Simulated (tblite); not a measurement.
System: Ti, space group P6_3/mmc (No. 194).

Starting cell:
```cif
data_structure
_symmetry_space_group_name_H-M 'P 1'
_symmetry_Int_Tables_number 1
_cell_length_a 2.9500
_cell_length_b 2.9500
_cell_length_c 4.6800
_cell_angle_alpha 90.000
_cell_angle_beta 90.000
_cell_angle_gamma 120.000
_cell_volume 35.27
loop_
_atom_site_label
_atom_site_type_symbol
_atom_site_fract_x
_atom_site_fract_y
_atom_site_fract_z
_atom_site_occupancy
Ti1 Ti 0.66667 0.33333 0.75000 1
Ti2 Ti 0.33333 0.66667 0.25000 1
```

How it was computed, with tblite 0.8.0: tight-binding or semiempirical theory, no spin polarisation; energies at scaled volumes of the given cell, shape and fractions fixed, counted from the fit's minimum, third-order Birch-Murnaghan fit. Level: GFN1-xTB.

```
         setting                                   value
          k mesh                                   1×1×1
     occupations                             Fermi–Dirac
  smearing width                                 0.05 eV
      potentials  the method's own minimal valence basis
program settings                         supercell 4,4,2
```

Describe the result: the energy against volume. The volume takes the values 16.58, 16.93, 17.28, 17.64, 17.99, 18.34, 18.69 Å³/atom.

A third-order Birch–Murnaghan fit gives V0 = 18.43 Å³/atom, B0 = 149 GPa and B′ = 3.4. The energy is 101 meV/atom at volume 16.58 Å³/atom and 2 meV/atom at 18.69 Å³/atom; the lowest computed point is at volume 18.34 Å³/atom (0 meV/atom).

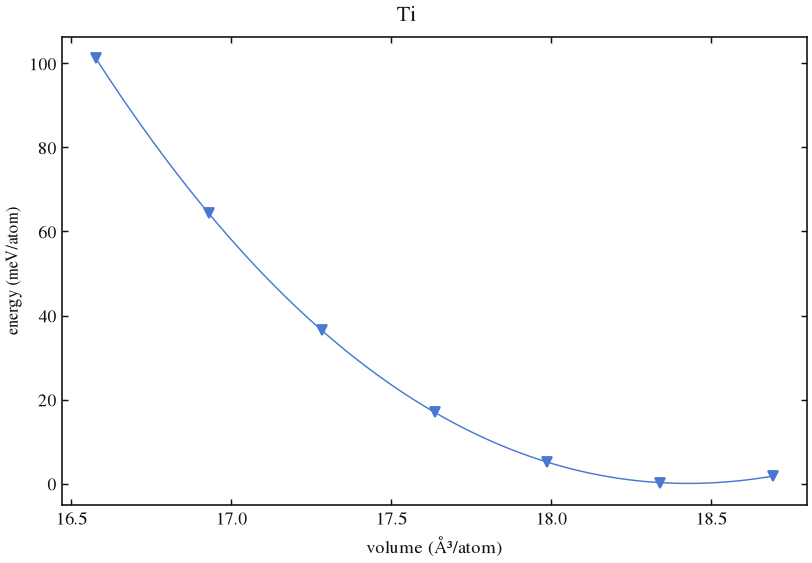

Note: gamma point supercell; shape and atomic fractions are frozen while scaling, which makes layered, chain and framework solids too stiff.

Timing: 8 timed runs behind this took 6.3 to 48 s of wall time each (median 7 s), on one thread of Arm Neoverse V2. The hosts were shared with other jobs, which can slow a run.
